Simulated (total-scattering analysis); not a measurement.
# Heating the rock-salt solid solution (Na₀.₅₂,Rb₀.₂₉,K₀.₁₈)I: energy and volume

512 atoms of the rock-salt solid solution (Na₀.₅₂,Rb₀.₂₉,K₀.₁₈)I were heated step by step at zero pressure. The method: classical molecular dynamics, Lennard-Jones and Coulomb ion parameters for SPC/E (Joung and Cheatham, J. Phys. Chem. B 112, 9020 (2008)), full charges. Each point is an average over 5.2 ps; the energy holds the mean potential energy and 3/2 kT of motion. The run at 960 K is left out, neither a sound crystal nor a full liquid.

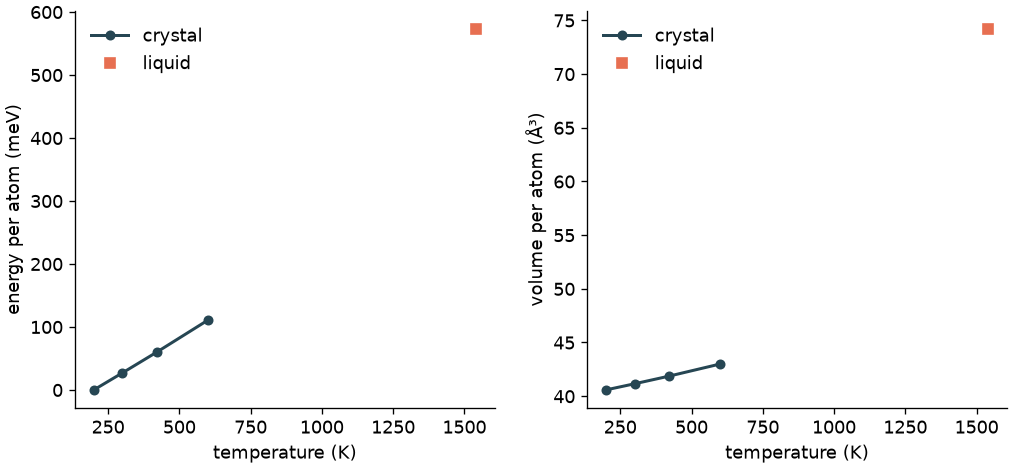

In the crystal the energy rises in a nearly straight line. Up to 420 K its slope is 3.15 k per atom (k is Boltzmann's constant). Classical mechanics gives 3 k for atoms on harmonic springs, half in motion and half in the springs: the rule of Dulong and Petit. The small difference comes from forces that aren't quite harmonic. Quantum effects, which this run leaves out, would lower it at low temperature. The volume per atom grows with it. A straight line up to 420 K means a linear expansion coefficient of 47 × 10⁻⁶ per K (a third of the relative slope of the volume). That is this potential's value, not a measured one. The crystal still holds at 600 K, and the run at 1540 K is liquid. The melting point can't be read off from that: a small perfect crystal without a surface overheats, so it may even lie below 600 K.

```
T (K)    state  energy from the first point (meV/atom)  volume (Å³/atom)
  200  crystal                                     0.0            40.584
  300  crystal                                    26.9            41.152
  420  crystal                                    59.7            41.859
  600  crystal                                   110.7            42.992
 1540   liquid                                   572.8            74.184
```

Unless a measurement is named, the values are calculated.

Measured cost: 77 s on 1 thread of Intel Xeon 6975P-C (Granite Rapids), shared host (LAMMPS, dynamics of 58500 steps in all, K47Rb75Na134I256, 512 atoms).
